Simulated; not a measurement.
# Structure of ReSe₂

ReSe₂ (space group P1̄, No. 2), with a = 6.572 Å, b = 6.694 Å, c = 6.980 Å, α = 71.7°, β = 76.9° and γ = 61.2°. This is the relaxed structure, by PBEsol.

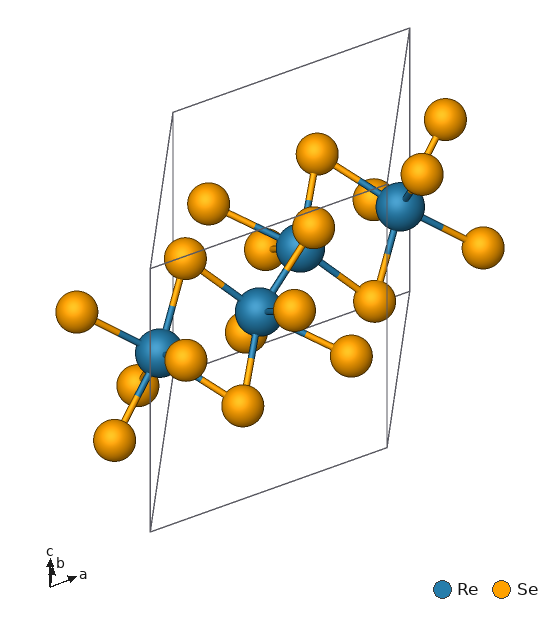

Thin lines mark the conventional cell. Atoms beyond the cell are drawn where they complete the neighbours of those inside.

Each Re has six Se neighbours, 2.43–2.62 Å away. Each Se is bound to three Re. The bonds drawn link the atoms into layers; none run from one layer to the next.

The conventional cell holds 4 formula units in 254.6 Å³, which makes a density of 8.98 g/cm³.

Run time: 86 s on 8 threads of Arm Neoverse V2, shared host (cell relaxation, PBEsol, ReSe2, 12 atoms, k-mesh 4×4×4, cutoff 420 eV).
